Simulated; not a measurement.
```cif
data_structure
_symmetry_space_group_name_H-M 'P 1'
_symmetry_Int_Tables_number 1
_cell_length_a 4.1630
_cell_length_b 4.1630
_cell_length_c 4.1630
_cell_angle_alpha 90.000
_cell_angle_beta 90.000
_cell_angle_gamma 90.000
_cell_volume 72.15
loop_
_atom_site_label
_atom_site_type_symbol
_atom_site_fract_x
_atom_site_fract_y
_atom_site_fract_z
_atom_site_occupancy
Ta1 Ta 0.00000 0.00000 0.00000 1
Ta2 Ta 0.50000 0.50000 0.00000 1
Ta3 Ta 0.50000 0.00000 0.50000 1
Ta4 Ta 0.00000 0.50000 0.50000 1
```

Space group Fm-3m; computed pressure about 7 GPa in this cell.

Theory: Kohn-Sham DFT of a periodic cell, PBE0, built-in PAW.

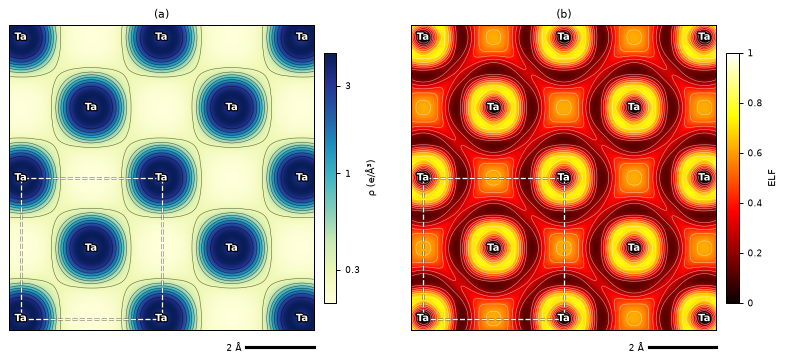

Ta. (a) valence charge density (pseudo); (b) ELF on the (010) plane of the conventional cell.

Core electrons are frozen (PAW), and the valence fields are smoothed inside the atomic spheres.

Q: What does the map show?

A: The section cuts through Ta sites.
Ta–Ta (2.94 Å): ρ at the midpoint is about 0.28 e/Å³; the ELF is about 0.30 at the midpoint; no shared electron pair shows on this line.
Between the atoms the lowest density in this plane is 0.2 e/Å³.
The features right at Ta lie inside the PAW spheres, where the map follows smoothed inner orbitals and isn't to be read closely.

A run of the PBE0 single point behind this took 7.4 s (wall time) on 2 threads of Intel Xeon 6975P-C (Granite Rapids), with a peak memory of 0.62 GiB. The command was `dft run input.yaml --threads 2 --pin off --max-ram 5632MiB --backend cpu --events-out ev --progress --plain --runs-dir out`. The host was shared, and the program was a development build.
